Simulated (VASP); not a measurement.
# HfO$_{2}$: dielectric calculation

HfO$_{2}$ (Fm-3m, 3 atoms in the cell), computed with Kohn-Sham DFT of a periodic cell, PBE, VASP PAW PBE potentials, recommended, no spin polarisation (VASP 6.6.1).

The structure derives from an entry of the Crystallography Open Database. It belongs to a series of runs on one base structure; here: grid = ENCUT=300 k=7x7x7 EDIFF=1e-08 PREC=Accurate LREAL=False SIGMA=0.01.

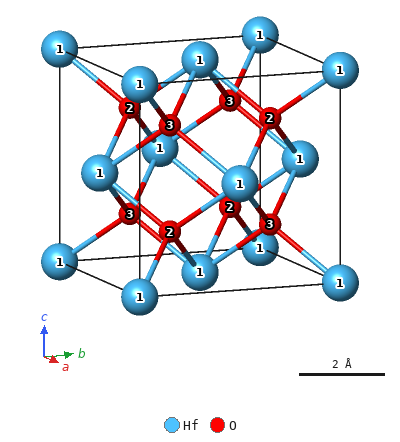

**Figure 1.** The input geometry (ball-and-stick view of the cell 4 times as large as that of the calculation, set on its symmetry axes, seen slightly off an axis; atoms are numbered from 1 in the order of the input).

## INCAR
```
PREC = Accurate
ENCUT = 300
EDIFF = 1E-8
ISMEAR = 0
SIGMA = 0.01
LREAL = F
LASPH = T
NELM = 100
ALGO = Normal
ISIF = 2
LWAVE = F
LCHARG = F
GGA = PE
LEPSILON = T
```

## KPOINTS
```
Automatic mesh
0
Gamma
  7 7 7
```

## POSCAR
```
HfO2
1.0
    0.0000000000      2.5575000000      2.5575000000
    2.5575000000      0.0000000000      2.5575000000
    2.5575000000      2.5575000000      0.0000000000
Hf O
1 2
Direct
    0.0000000000      0.0000000000      0.0000000000
    0.7500000000      0.7500000000      0.7500000000
    0.2500000000      0.2500000000      0.2500000000
```

Run as:
```bash
cat potpaw_PBE.64/Hf_pv/POTCAR potpaw_PBE.64/O/POTCAR > POTCAR
mpirun -np 1 vasp_std > vasp.out
```

## OSZICAR
```
N       E                     dE             d eps       ncg     rms          rms(c)
DAV:   1     0.628446463983E+02    0.62845E+02   -0.97324E+03   608   0.952E+02
DAV:   2    -0.334598631277E+02   -0.96305E+02   -0.93561E+02   782   0.253E+02
DAV:   3    -0.356402442033E+02   -0.21804E+01   -0.21789E+01   726   0.392E+01
DAV:   4    -0.356516567075E+02   -0.11413E-01   -0.11411E-01   810   0.304E+00
DAV:   5    -0.356517708484E+02   -0.11414E-03   -0.11414E-03   691   0.257E-01    0.465E+01
DAV:   6    -0.307977626458E+02    0.48540E+01   -0.22545E+01   677   0.320E+01    0.406E+01
DAV:   7    -0.306429591781E+02    0.15480E+00   -0.66184E-01   768   0.710E+00    0.261E+01
DAV:   8    -0.306028905429E+02    0.40069E-01   -0.20612E-01   754   0.429E+00    0.413E+00
DAV:   9    -0.305935143623E+02    0.93762E-02   -0.32308E-02   705   0.151E+00    0.151E+00
DAV:  10    -0.305935467065E+02   -0.32344E-04   -0.45035E-03   816   0.509E-01    0.371E-01
[... 100 further cycles ...]
RMM:   3    -0.395104245522E+00    0.44685E-02   -0.70817E-03  1944   0.677E-01    0.787E-01
RMM:   4    -0.410279639892E+00   -0.15175E-01   -0.79804E-03  1998   0.734E-01    0.167E-01
RMM:   5    -0.414234667732E+00   -0.39550E-02   -0.31571E-04  1938   0.148E-01    0.548E-02
RMM:   6    -0.415881815035E+00   -0.16471E-02   -0.22953E-05  2043   0.431E-02    0.212E-02
RMM:   7    -0.416169428060E+00   -0.28761E-03   -0.33222E-06  1964   0.143E-02    0.569E-03
RMM:   8    -0.416221834773E+00   -0.52407E-04   -0.29626E-07  2064   0.430E-03    0.761E-04
RMM:   9    -0.416239844860E+00   -0.18010E-04   -0.35151E-08  2066   0.137E-03    0.222E-04
RMM:  10    -0.416238224091E+00    0.16208E-05   -0.48113E-09  1918   0.316E-04    0.780E-05
RMM:  11    -0.416238603015E+00   -0.37892E-06   -0.87476E-08  1552   0.109E-04    0.433E-05
RMM:  12    -0.416238455909E+00    0.14711E-06    0.14209E-07   925   0.510E-05    0.271E-06
```

## Parts of OUTCAR
```
PREC = Accurate
   ENCUT = 300
   EDIFF = 1E-8
   ISMEAR = 0
   LREAL = F
   LASPH = T
   NELM = 100
   ISIF = 2
   GGA = PE
   LEPSILON = T

 Found     20 irreducible k-points:

 Following reciprocal coordinates:
            Coordinates               Weight
  0.000000  0.000000  0.000000      1.000000
  0.142857  0.000000  0.000000      8.000000
  0.285714  0.000000  0.000000      8.000000
  0.428571  0.000000  0.000000      8.000000
  0.142857  0.142857  0.000000      6.000000
  0.285714  0.142857  0.000000     24.000000
   k-points           NKPTS =     20   k-points in BZ     NKDIM =     20   number of bands    NBANDS=     15
   number of dos      NEDOS =    301   number of ions     NIONS =      3
   total plane-waves  NPLWV =   8000
   dimension x,y,z NGX =    20 NGY =   20 NGZ =   20
   dimension x,y,z NGXF=    40 NGYF=   40 NGZF=   40
   ions per type =               1   2
   NGX,Y,Z   is equivalent  to a cutoff of   9.19,  9.19,  9.19 a.u.
   NGXF,Y,Z  is equivalent  to a cutoff of  18.39, 18.39, 18.39 a.u.
 SYSTEM =  unknown system
   PREC   = accura    normal or accurate (medium, high low for compatibility)
   ISTART =      0    job   : 0-new  1-cont  2-samecut
   ICHARG =      2    charge: 1-file 2-atom 10-const
   ISPIN  =      1    spin polarized calculation?
   LNONCOLLINEAR =      F non collinear calculations
   LSORBIT =      F    spin-orbit coupling
   LASPH  =      T    aspherical Exc in radial PAW
   ENCUT  =  300.0 eV  22.05 Ry    4.70 a.u.   5.11  5.11  5.11*2*pi/ulx,y,z
   NELM   =    100;   NELMIN=  2; NELMDL= -5     # of ELM steps
   EDIFF  = 0.1E-07   stopping-criterion for ELM
   LREAL  =      F    real-space projection
   EDIFFG = 0.1E-06   stopping-criterion for IOM
   NSW    =      0    number of steps for IOM
   IBRION =     -1    ionic relax: 0-MD 1-quasi-New 2-CG
   NFREE  =      0    steps in history (QN), initial steepest desc. (CG)
   ISIF   =      2    stress and relaxation
   ISYM   =      2    0-nonsym 1-usesym 2-fastsym
   POTIM  = 0.5000    time-step for ionic-motion
   TEBEG  =    0.0;   TEEND  =   0.0 temperature during run
   PSTRESS=    0.0 pullay stress
   NELECT =      22.0000    total number of electrons
   NUPDOWN=      -1.0000    fix difference up-down
   EMIN   =  10.00;   EMAX   =-10.00  energy-range for DOS
   EFERMI =   0.00;   METHOD = LEGACY
   ISMEAR =     0;   SIGMA  =   0.01  broadening in eV -4-tet -1-fermi 0-gaus
   EFERMI_NEDOS =   21; number of points for ismear=-14 and -15
   IALGO  =     38    algorithm
   IMIX   =      4    mixing-type and parameters
     AMIX     =   0.40;   BMIX     =  1.00
     AMIX_MAG =   1.60;   BMIX_MAG =  1.00
  volume/ion in A,a.u.               =      11.15        75.26
  Fermi-wavevector in a.u.,A,eV,Ry     =   1.423607  2.690227 27.574337  2.026657
  Thomas-Fermi vector in A             =   2.544186
   LORBIT       =      0    0 simple, 1 ext, 2 COOP (PROOUT), +10 PAW based schemes
   GGA     = PE    functional components
   LHFCALC =     F    Hartree Fock is set to
   AEXX    =    0.0000 exact exchange contribution
   IVDW    =     0    specifies the selected vdW correction
   LEPSILON=     T    determine dielectric tensor
   LRPA    =     F    only Hartree local field effects (RPA)
 non-spin polarized calculation
 Gauss-broadening in eV      SIGMA  =   0.01
  energy-cutoff  :      300.00
  volume of cell :       33.46
 maximum number of plane-waves:       411
   NGX = 11   NGY = 11   NGZ = 11

--------------------------------------- Ionic step        1  -------------------------------------------

 number of electron      21.9999961 magnetization

 E-fermi :   3.9425     XC(G=0): -11.6964     alpha+bet :-12.4523

 val. band max:        3.8978861718   @ k =  -0.4286   0.4286   0.0000
 cond. band min:       7.8749011310   @ k =   0.0000   0.0000   0.0000
 fundamental gap:      3.9770149592
 Fermi energy:         3.9425370037

 k-point     1 :       0.0000    0.0000    0.0000
  band No.  band energies     occupation
      1     -25.7663      2.00000
      2     -25.7663      2.00000
      3     -25.7663      2.00000
      4     -14.6523      2.00000
      5     -11.8064      2.00000
      6      -1.1956      2.00000
      7      -1.1956      2.00000
      8      -1.1956      2.00000
      9       3.3920      2.00000
     10       3.3920      2.00000
     11       3.3920      2.00000
     12       7.8749      0.00000
     13       7.8749      0.00000
     14       9.6097      0.00000
     15      14.1580      0.00000

 k-point     2 :       0.1429    0.0000    0.0000
  band No.  band energies     occupation
      1     -25.8415      2.00000
      2     -25.7743      2.00000
      3     -25.7743      2.00000
      4     -14.3941      2.00000
      5     -11.9831      2.00000
      6      -0.9750      2.00000
      7      -0.9750      2.00000
      8      -0.6334      2.00000
      9       2.8686      2.00000
     10       3.1051      2.00000
     11       3.1051      2.00000
     12       8.2172      0.00000
     13       8.2172      0.00000
     14      10.4006      0.00000
     15      13.3959      0.00000

 k-point     3 :       0.2857    0.0000    0.0000
  band No.  band energies     occupation
      1     -26.0063      2.00000
      2     -25.7933      2.00000
      3     -25.7933      2.00000
      4     -13.8596      2.00000
      5     -12.3449      2.00000
      6      -0.5428      2.00000
      7      -0.5428      2.00000
      8       0.4283      2.00000
      9       1.7597      2.00000
     10       2.5115      2.00000
     11       2.5116      2.00000
     12       8.6200      0.00000
     13       8.6200      0.00000
     14      10.8567      0.00000
     15      13.1732      0.00000

 k-point     4 :       0.4286    0.0000    0.0000
  band No.  band energies     occupation
      1     -26.1311      2.00000
      2     -25.8081      2.00000
      3     -25.8081      2.00000
      4     -13.5041      2.00000
      5     -12.4854      2.00000
      6      -0.1981      2.00000
      7      -0.1980      2.00000
      8       1.0733      2.00000
      9       1.2117      2.00000
     10       2.2378      2.00000
     11       2.2378      2.00000
     12       8.5989      0.00000
     13       8.5989      0.00000
     14      10.6910      0.00000
     15      13.2058      0.00000

 k-point     5 :       0.1429    0.1429    0.0000
  band No.  band energies     occupation
      1     -25.8476      2.00000
      2     -25.7868      2.00000
      3     -25.7868      2.00000
      4     -14.3098      2.00000
      5     -12.0562      2.00000
      6      -0.9714      2.00000
      7      -0.9714      2.00000
      8      -0.3541      2.00000
      9       1.8881      2.00000
     10       3.4404      2.00000
     11       3.4404      2.00000
     12       8.1195      0.00000
     13       8.3362      0.00000
     14      10.6789      0.00000
     15      13.4300      0.00000

 k-point     6 :       0.2857    0.1429    0.0000
  band No.  band energies     occupation
      1     -25.9685      2.00000
      2     -25.8099      2.00000
      3     -25.8080      2.00000
      4     -13.8476      2.00000
      5     -12.3585      2.00000
      6      -0.6186      2.00000
      7      -0.5949      2.00000
      8       0.6645      2.00000
      9       0.7763      2.00000
     10       3.0156      2.00000
     11       3.1407      2.00000
     12       8.4847      0.00000
     13       8.6269      0.00000
     14      11.2546      0.00000
     15      12.8729      0.00000

 [... further k-points ...]

  FORCE on cell =-STRESS in cart. coord.  units (eV):
  Direction    XX          YY          ZZ          XY          YZ          ZX
  --------------------------------------------------------------------------------------
  -------------------------------------------------------------------------------------
  Total      -10.5417982    -10.5417982    -10.5417982      0.0000000      0.0000000      0.0000000
  in kB     -504.8337231   -504.8337231   -504.8337231      0.0000000      0.0000000      0.0000000
  external PRESSURE =    -504.8337231 kB  Pullay stress =       0.0000000 kB

 VOLUME and BASIS-vectors are now :
 -----------------------------------------------------------------------------
  energy-cutoff  :      300.00
  volume of cell :       33.46
      direct lattice vectors                 reciprocal lattice vectors
     0.000000000  2.557500000  2.557500000    -0.195503421  0.195503421  0.195503421
     2.557500000  0.000000000  2.557500000     0.195503421 -0.195503421  0.195503421
     2.557500000  2.557500000  0.000000000     0.195503421  0.195503421 -0.195503421

 POSITION                                       TOTAL-FORCE (eV/Angst)
 -----------------------------------------------------------------------------------
      0.00000      0.00000      0.00000         0.000000      0.000000      0.000000
      3.83625      3.83625      3.83625         0.000000      0.000000     -0.000000
      1.27875      1.27875      1.27875        -0.000000     -0.000000      0.000000
 -----------------------------------------------------------------------------------
    total drift:                                0.000000     -0.000000      0.000000

  FREE ENERGIE OF THE ION-ELECTRON SYSTEM (eV)
  ---------------------------------------------------
  free  energy   TOTEN  =       -30.5935101000 eV

  energy  without entropy=      -30.5935101000  energy(sigma->0) =      -30.59351010

 HEAD OF MICROSCOPIC STATIC DIELECTRIC TENSOR (INDEPENDENT PARTICLE, excluding Hartree and local field effects)
 ------------------------------------------------------
           5.325660     0.000000     0.000000
          -0.000000     5.325660    -0.000000
           0.000000    -0.000000     5.325660
 ------------------------------------------------------

 Free energy of the ion-electron system (eV)
  ---------------------------------------------------
  ---------------------------------------------------
  free energy    TOTEN  =        -0.41623878 eV

  energy without entropy =       -0.41623878

------------------------ aborting loop because EDIFF is reached ----------------------------------------

--------------------------------------- Ionic step        2  -------------------------------------------

------------------------ aborting loop because EDIFF is reached ----------------------------------------

--------------------------------------- Ionic step        3  -------------------------------------------

 Free energy of the ion-electron system (eV)
  ---------------------------------------------------
  ---------------------------------------------------
  free energy    TOTEN  =        -0.41623846 eV

  energy without entropy =       -0.41623846

------------------------ aborting loop because EDIFF is reached ----------------------------------------

 PIEZOELECTRIC TENSOR FIELD DIRECTION 3  (e Angst)
 -----------------------------------------------------------------------------
     0.00004  0.00000  0.00000           ( -0.00001  0.00000  0.00000)
     0.00000  0.00004 -0.00000           (  0.00000 -0.00001  0.00000)
    -0.00000 -0.00000 -0.00049           (  0.00000  0.00000 -0.00000)

 PIEZOELECTRIC TENSOR FIELD DIRECTION 3  (C/m^2)
 -----------------------------------------------------------------------------
     0.00002  0.00000  0.00000
     0.00000  0.00002 -0.00000
    -0.00000 -0.00000 -0.00024

 MACROSCOPIC STATIC DIELECTRIC TENSOR (including local field effects in DFT)
 ------------------------------------------------------
           5.204839     0.000000     0.000000
          -0.000000     5.204839     0.000000
          -0.000000    -0.000000     5.204839
 ------------------------------------------------------

 PIEZOELECTRIC TENSOR (including local field effects)  for field in x, y, z        (e  Angst)
          XX          YY          ZZ          XY          YZ          ZX
  --------------------------------------------------------------------------------
  x     0.00000     0.00000     0.00000     0.00000     0.00000     0.00000
  y     0.00000     0.00000     0.00000     0.00000     0.00000     0.00000
  z     0.00000     0.00000     0.00000     0.00000     0.00000     0.00000

 PIEZOELECTRIC TENSOR (including local field effects)  for field in x, y, z        (C/m^2)
          XX          YY          ZZ          XY          YZ          ZX
  --------------------------------------------------------------------------------
  x     0.00000     0.00000     0.00000     0.00000     0.00000     0.00000
  y     0.00000     0.00000     0.00000     0.00000     0.00000     0.00000
  z     0.00000     0.00000     0.00000     0.00000     0.00000     0.00000

 BORN EFFECTIVE CHARGES (including local field effects) (in |e|, cummulative output)
 ---------------------------------------------------------------------------------
 ion    1
    1     5.46000     0.00000    -0.00000
    2     0.00000     5.46000    -0.00000
    3     0.00000     0.00000     5.46000
 ion    2
    1    -2.73000     0.00000     0.00000
    2     0.00000    -2.73000     0.00000
    3    -0.00000    -0.00000    -2.73000
 ion    3
    1    -2.73000     0.00000     0.00000
    2     0.00000    -2.73000    -0.00000
    3    -0.00000    -0.00000    -2.73000
```

## CONTCAR
```
HfO2
   1.00000000000000
     0.0000000000000000    2.5575000000000001    2.5575000000000001
     2.5575000000000001    0.0000000000000000    2.5575000000000001
     2.5575000000000001    2.5575000000000001    0.0000000000000000
  Hf              O
     1     2
Direct
     0.0000000000000000    0.0000000000000000    0.0000000000000000
     0.7500000000000000    0.7500000000000000    0.7500000000000000
     0.2500000000000000    0.2500000000000000    0.2500000000000000

  0.00000000E+00  0.00000000E+00  0.00000000E+00
  0.00000000E+00  0.00000000E+00  0.00000000E+00
  0.00000000E+00  0.00000000E+00  0.00000000E+00
```

## Results in brief

| quantity | value |
| --- | --- |
| outcome | converged |
| space group (tolerance 0.01 Å) | Fm-3m (225) |
| electrons treated | 22 |
| Fermi energy of the self-consistent step | 3.943 eV |
| gap on the k-point mesh | 3.98 eV |
| ε∞ (xx, yy, zz) | 5.20, 5.20, 5.20 |
| hardware | 1 thread of Intel Xeon (Sapphire Rapids), 288 GiB of memory available, shared host |
| wall time | 46 s |
| peak memory | 0.14 GiB |

## Notes

Settings chosen away from the usual ones: grid = ENCUT=300 k=7x7x7 EDIFF=1e-08 PREC=Accurate LREAL=False SIGMA=0.01. The settings depart from the standard set-up of this series, which can bear on the numbers. Spin–orbit coupling is left out, which matters for Hf.
